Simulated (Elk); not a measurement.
# Density of states of Ni by spin

Nickel (Ni) (space group Fm3̄m, No. 225); a = 3.524 Å. Calculated in Elk with the PBE functional (16 × 16 × 16 k-points). Zero is the Fermi level. The minority spin is drawn downwards.

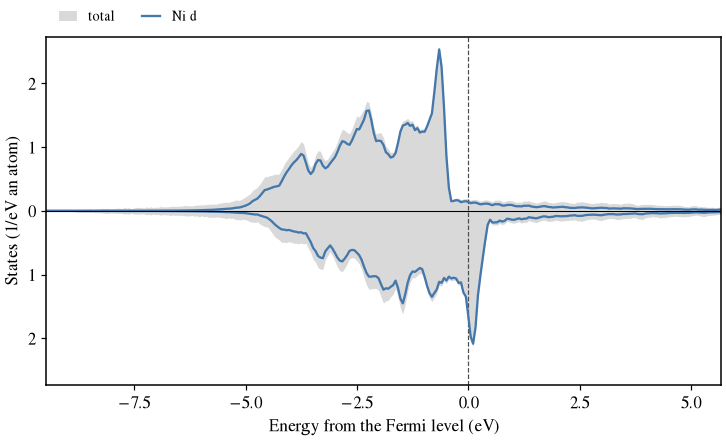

The two spins differ by 0.61 electrons an atom: a spin moment of 0.61 μB. At the Fermi level the majority spin has 0.19 and the minority spin 1.7 states per eV and atom, 9.0 times as many in the minority spin. The Ni d states of the majority spin lie lower: their centre is at −1.9 eV, that of the minority spin at −1.3 eV, a splitting by exchange of 0.6 eV. Of the few simple magnetic orders tried, parallel moments have the lowest energy. The curves by orbital count only what lies inside spheres round the atoms.

The run (Elk, PBE, LAPW, spin-polarised, Ni, 1 atom, k-mesh 16×16×16) took 90 s on 2 threads of AMD EPYC 9R14 (Zen 4), shared host.
